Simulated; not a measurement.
# AlH3 (R-3c): H_i (6-fold void), q = +1, part 2 of 2

Wanted: the geometry of H_i (6-fold void) at charge +1 in AlH3 (R-3c), and the states that it brings. We take a cell of 64 host atoms with 1 H put in.

Plane-wave PAW DFT, PBEsol; relaxation and single points of a defect supercell at fixed charge in a uniform background.

So far. Step 2 (Relaxing the atoms, PBEsol): Among the atoms that came to bonding distance: H65–H22 0.80 Å (from 1.71).

### Step 3. Single point

Level of this step: plane-wave PAW DFT, PBEsol; single point of a charged defect supercell on the structure relaxed with PBEsol.

This run also reports how far each state near the gap is spread.

qp1.point/input.yaml

```yaml
crystal:
  checkpoint: "../qp1.relax.run"
  host: checkpoint
total_charge: 1
basis:
  ecutwfc: 420
  xc_grid: 2
hamiltonian:
  xc: pbesol
kpoints:
  mp_grid: { grid: [1, 1, 1], shift: [0.25, 0.25, 0.25] }
scf:
  occupations: { method: fixed }
  max_iter: 80
output:
  forces: true
  eigenvalues: true
  charged_corrections:
    epsilon: [4.97, 4.97, 5.17]
    static_epsilon: [11.61, 11.61, 14.44]
    defect_position: [0.090567, 0.090567, 0.090567]
  eigenstates: { localisation: true }
  populations: true
  band_densities: [{ bands: [v1, v1] }, { bands: [c1, c1] }]
  write_density: true
  write_potential: true
  volumetric_format: npy
  elf: true
checkpoint:
  read: "../qp1.relax.run"
  write: "../qp1.point.run"
  compress: false
  write_wavefunctions: false
  write_every: 100000
```

On the command line:

```sh
dft run input.yaml --threads 2 --pin off --max-ram 3768MiB --backend cpu --events-out ev --progress --plain --runs-dir out
```

Numbers of over 12 decimals in the logs are rounded to 6 here.

The log of the run:

```text
[...]
crystal.checkpoint: the structure is that of <dir>, a `relax` run, at its step 14: its result, under pbesol at a charge of 1 e; 65 atoms read, 0 with a starting moment; crystal.structure_sha256 for this input is
[...]
Crystal: 65 atoms, lattice volume = 513.518 Å³
Basis set: ecut = 420 eV, 10017 PW (Γ), exchange–correlation on 128×128×128 points (8 copies of the dense FFT grid, shifted against one another)
Bands: 113, of which v1, the nominal top of the filled ones, is band 48 counted from 1 (47 counted from 0)
Symmetry: 1 space group operations
[...]
k-points: 1
[...]
SCF iter   1: F=—  HF=-9161.158298 eV  |F-HF|=—  |Δ(HF+E_count)|=         —  Δρ=7.45e-7  dr2=4.09e-9  ethr=1.34e-11  ⟨swp⟩=3.0  Hψ=236  notcnv=0
[...]
SCF iter   2: F=-9161.158298 eV  HF=-9161.158298 eV  |F-HF|=8.28e-10  |Δ(HF+E_count)|=   1.14e-9  Δρ=4.42e-7  dr2=1.31e-9  ethr=4.26e-12  ⟨swp⟩=6.0  Hψ=310  notcnv=0
SCF 1 converged in 2 iterations: F = -9161.158298 eV  dr2 = 1.31e-9
[...]
SCF converged after 2 iterations
Free energy (F): -9161.158298 eV
[...]
Internal energy: -9161.158298 eV  (E = F + TS)
E sigma→0 (E₀):  -9161.158298 eV
Fermi energy:    1.427440 eV
[...]
--- Forces (eV/Å), atoms counted from 1 ---
  atom   1  Al    -0.00277609    -0.00081694     0.00408420
  atom   2  Al     0.00240412     0.00321916    -0.00509418
  [... 6 atoms left out ...]
  atom   9  Al     0.00242419     0.00312935    -0.00180030
  [... 5 atoms left out ...]
  atom  15  H     -0.00148256     0.00127974    -0.00122192
  atom  16  H      0.00157787    -0.00137846     0.00048743
  [... 2 atoms left out ...]
  atom  19  H     -0.00237408     0.00028129    -0.00319970
  [... 2 atoms left out ...]
  atom  22  H     -0.00155558    -0.00017274    -0.00907578
  [... 10 atoms left out ...]
  atom  33  Al    -0.00602709     0.00003592    -0.00163431
  [... 2 atoms left out ...]
  atom  36  H      0.00283045     0.00071843     0.00268430
  atom  37  H      0.00125125     0.00211490     0.00214021
  [... 27 atoms left out ...]
  atom  65  H      0.00271125     0.00041393     0.00929752
  max |Σ_I F_I| component: 1.22e-5 eV/Å
[...]
F Makov-Payne    = n/a  (the rows are of the electrons' constant alone; dft place-levels tells what screens the charge)
[...]
--- Band table (eV) ---
[...]
--- Löwdin populations: 65 sites ---
  site symbol       q [e]
     0     Al      2.2941
     1     Al      2.2940
  [... 6 atoms left out ...]
     8     Al      2.2878
  [... 5 atoms left out ...]
    14      H      1.2133
    15      H      1.2065
  [... 2 atoms left out ...]
    18      H      1.2097
  [... 2 atoms left out ...]
    21      H      0.9286
  [... 10 atoms left out ...]
    32     Al      2.3008
  [... 2 atoms left out ...]
    35      H      1.2090
    36      H      1.2133
  [... 27 atoms left out ...]
    64      H      0.9283
  spilling = 0.009128 (of n_electrons = 96.000000)
--- Band densities, each state counted as filled ---
  window                                       electrons  max residual (eV)  cut levels
  bands: [v1, v1]                               2.000000            6.8e-10           0
  bands: [c1, c1]                               2.000000             1.6e-5           0
```

Wall time 4.3 s (2 threads of Intel Xeon Platinum 8259CL at 2.50GHz (Skylake/Cascade Lake), shared host); peak memory 0.69 GiB.

From eigenstates.tsv, first k-point; energies on the run's zero. The participation number counts the atoms that a state is spread over, of 65; bands count from 0.

| spin | band | energy (eV) | occupation | participation | largest share on | share |
| --- | --- | --- | --- | --- | --- | --- |
| both | 42 | 0.985 | 2.00 | 44.0 | H13 | 0.04 |
| both | 43 | 1.028 | 2.00 | 47.1 | H31 | 0.04 |
| both | 44 | 1.246 | 2.00 | 34.0 | H28 | 0.05 |
| both | 45 | 1.345 | 2.00 | 40.3 | H61 | 0.04 |
| both | 46 | 1.420 | 2.00 | 28.9 | H14 | 0.08 |
| both | 47 | 1.427 | 2.00 | 40.7 | H11 | 0.04 |
| both | 48 | 4.598 | 0.00 | 48.9 | Al10 | 0.04 |
| both | 49 | 5.021 | 0.00 | 60.5 | Al57 | 0.03 |
| both | 50 | 5.221 | 0.00 | 60.9 | Al50 | 0.03 |
| both | 51 | 5.226 | 0.00 | 59.3 | Al34 | 0.03 |
| both | 52 | 5.931 | 0.00 | 58.3 | Al25 | 0.03 |

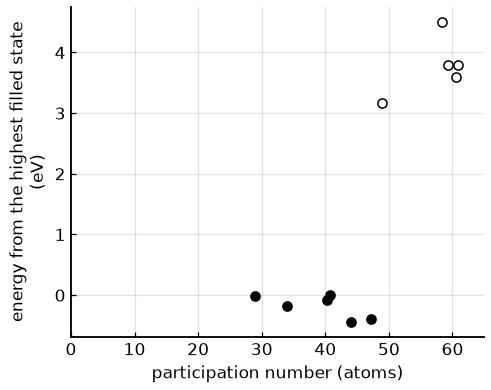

States next to the filling edge at the first k-point: energy against spread. Filled marks are occupied, open marks empty.

Under PBEsol at one point at (¼, ¼, ¼), the highest filled state is spread over 41 of 65 atoms, and the lowest empty one, 3.17 eV above it, is spread over 49 of 65 atoms.

Löwdin populations of the atoms near the centre, and their excess over far atoms of the same element, which can also hold differences between inequivalent host sites (the log counts sites from 0):

| atom | distance from the centre (Å) | electrons | excess |
| --- | --- | --- | --- |
| H22 | 1.31 | 0.929 | -0.274 |
| H65 | 1.66 | 0.928 | -0.275 |
| H37 | 1.71 | 1.213 | 0.010 |
| H15 | 1.71 | 1.213 | 0.010 |
| H36 | 1.77 | 1.209 | 0.006 |
| H16 | 1.84 | 1.207 | 0.004 |
| H19 | 1.87 | 1.210 | 0.007 |
| Al2 | 2.15 | 2.294 | 0.001 |

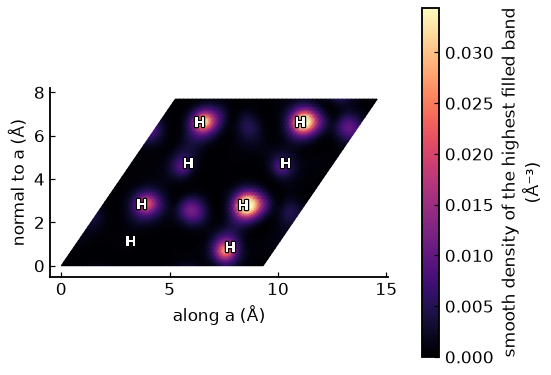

Smooth density of the highest filled band in the ac plane at fractional y = 0.091, through the centre, with atoms of H within 0.45 Å of it.

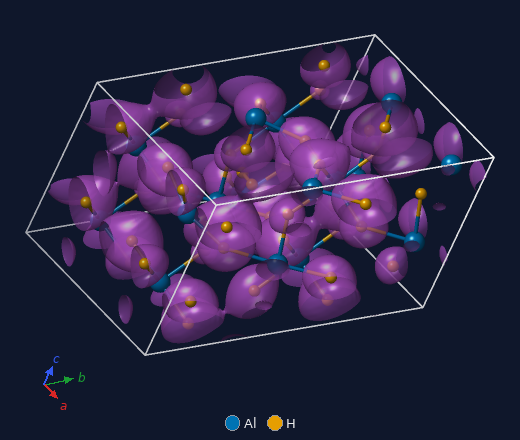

Surface of smooth density of the highest filled band = 0.005 Å⁻³, which holds about 70 % of the integral of its size. Bonds to atoms that aren't drawn are left out.

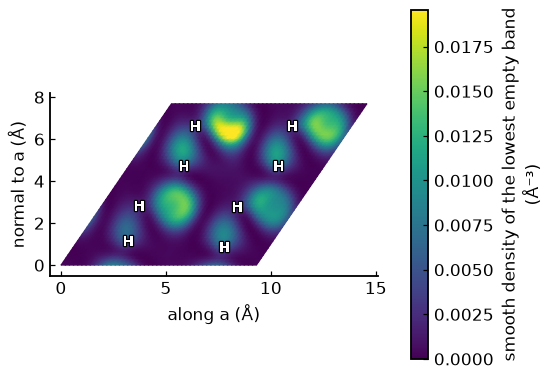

Smooth density of the lowest empty band in the ac plane at fractional y = 0.091, through the centre, with atoms of H within 0.45 Å of it.

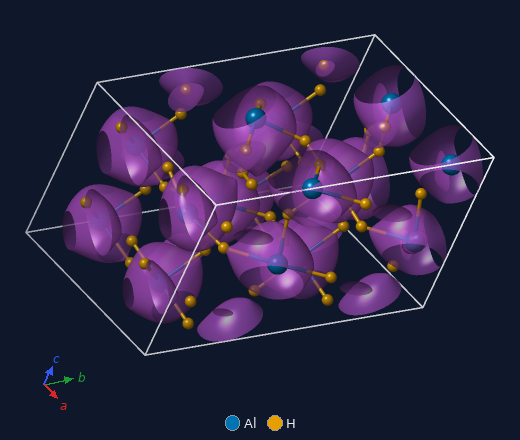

Surface of smooth density of the lowest empty band = 0.0063 Å⁻³, which holds about 70 % of the integral of its size. Bonds to atoms that aren't drawn are left out.

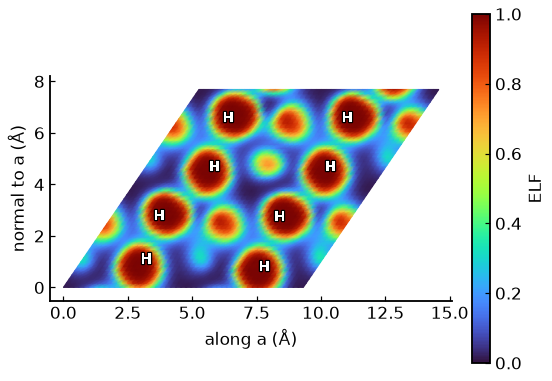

ELF in the ac plane at fractional y = 0.091, through the centre, with atoms of H within 0.45 Å of it. It is the smooth field of the valence electrons, not physical close to the nuclei.

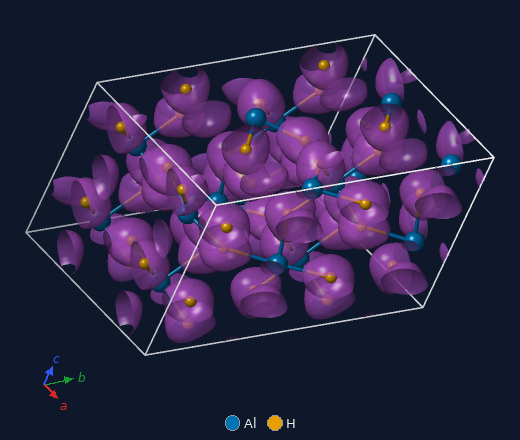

Surface of ELF = 0.85. Bonds to atoms that aren't drawn are left out.

### Step 4. One more run at this charge

The same structure is run with another model, to see what that does to the forces and levels; the change is named below.

qp1.try1/input.yaml

```yaml
crystal:
  lattice:
    - [4.3454533, 2.50884866, 7.85045451]
    - [-4.3454533, 2.50884866, 7.85045451]
    - [0.0, -5.01769723, 7.85045454]
  atoms:
    - { symbol: Al, position: [0.25093583, 0.25046577, 0.24734139] }
    - { symbol: Al, position: [6.405e-05, 0.00046295, -0.00260337] }
[... 6 atom lines left out ...]
    - { symbol: Al, position: [0.25072116, 0.2506917, 0.74678232] }
[... 5 atom lines left out ...]
    - { symbol: H, position: [0.29916291, 0.12291807, 0.9496955] }
    - { symbol: H, position: [0.04848268, 0.2016585, 0.87385166] }
    - { symbol: Al, position: [0.27464153, 0.71430111, 0.23634887] }
[... 1 atom line left out ...]
    - { symbol: H, position: [0.20535646, 0.86893161, 0.04827523] }
[... 2 atom lines left out ...]
    - { symbol: H, position: [0.08052647, 0.98742256, 0.26430972] }
[... 10 atom lines left out ...]
    - { symbol: Al, position: [0.7486631, 0.25355167, 0.24554876] }
[... 2 atom lines left out ...]
    - { symbol: H, position: [0.88345238, 0.04540441, 0.20265229] }
    - { symbol: H, position: [0.95179796, 0.29818128, 0.1248521] }
[... 1 atom line left out ...]
    - { symbol: H, position: [0.80164222, 0.12388561, 0.44990757] }
[... 25 atom lines left out ...]
    - { symbol: H, position: [0.17017054, -0.01607906, 0.26006251] }
  host:
    repeats: [2, 2, 2]
    atoms:
      - { symbol: Al, position: [0.5, 0.5, 0.5] }
      - { symbol: Al, position: [0.0, 0.0, 0.0] }
      # ... 6 more atoms of the perfect host
total_charge: 1
basis:
  ecutwfc: 420
  xc_grid: 2
hamiltonian:
  xc: pbesol
  pseudopotentials: { kind: paw, source: jth }
kpoints:
  mp_grid: { grid: [1, 1, 1], shift: [0.25, 0.25, 0.25] }
scf:
  occupations: { method: fixed }
  algorithm: density_mixing
  max_iter: 80
output:
  forces: true
  eigenvalues: true
  charged_corrections:
    epsilon: [4.97, 4.97, 5.17]
    static_epsilon: [11.61, 11.61, 14.44]
    defect_position: [0.090567, 0.090567, 0.090567]
```

The log of the run:

```text
Error: inconsistent input (hamiltonian.pseudopotentials.source, hamiltonian.xc, hamiltonian.pseudopotentials.xc_functional): this build's library has no table of `source: jth` for `kind: paw` and the PBEsol files: it has one for `kind: paw` and the PBE files, [...]
```

Wall time 0.03 s (2 threads); peak memory 0.05 GiB.

The program refused the input before any cycle.

The program's message: “Error: inconsistent input (hamiltonian.pseudopotentials.source, hamiltonian.xc, hamiltonian.pseudopotentials.xc_functional): this build's library has no table of `source: jth` for `kind: paw` and the …”

What was changed: scf.algorithm = "density_mixing" and hamiltonian.pseudopotentials = {"kind": "paw", "source": "jth"}.

From the caveats of place-levels on the PBEsol run of this state at one point at (¼, ¼, ¼), each cut to its opening words:

- charge +1: how wide its charge is, is not read beside other atoms or cores, and a band state would take no correction
- charge +1: its alignment with the host at atomic sites is doubtful: the bonds of the host's hydrogens, which are not read, differ in the charged cell from the host's by [...]

### Step 5. What came out

| Quantity | Value |
| --- | --- |
| charge | +1 |
| total moment | none, the run has no spin polarisation |
| energy gained in the first finished relaxation of this state as set up | 3.57 eV, from the start as set up |
| largest displacement from the places given at the start | 1.65 Å |
| neighbours of H65 | H 0.80, H 1.93, Al 2.20, Al 2.22, H 2.24, H 2.25, H 2.25 Å |
| correction by place-levels, image charge and alignment (PBEsol) | 0.24 eV |
| highest filled state at the first k-point | spread over 41 of 65 atoms |
| lowest empty state at the first k-point | 3.17 eV above it, spread over 49 of 65 atoms |

At charge +1 the cell relaxes by 3.57 eV from its start (a figure that depends in part on that start) in its first finished relaxation; after the last one (PBEsol) atoms stand up to 1.65 Å from the places given at the start; at the first k-point the highest filled state is spread over 41 of 65 atoms and the lowest empty one lies 3.17 eV above it. place-levels (PBEsol) holds charge +1 at 0 μB, and puts (+1/0) at 2.84 eV (no change of the lowest state) above the valence top, with a gap of 2.33 eV. The energy fell by 3.568 eV from the randomly displaced start; against the sites as typed, H65 ends farthest off, by 1.65 Å, once the mean shift is taken out. H65 ends 1.66 Å from where it was put, so the defect's name tells the start alone. What this leaves open: one k-point off the zone centre stands for the whole zone; the images are only 8.7 Å apart; PBEsol makes the gap too small and tends to spread out bound carriers.

[Logs are printed without paths, hosts, clocks, repeated set-up lines and the standing remarks that a program may print on its own settings, such as how far it seeks lower states.]

[Hosts, paths, dates, database ids (printed as entryN), source tags and the programs' standing remarks are cut or masked in the printed files.]

[A defect's name tells the site on which it was built; relaxed atoms can leave that site.]

[For some hosts the program warned that the k-mesh of the response run may be too coarse for force constants and the static dielectric constant; such warnings are not shown here.]
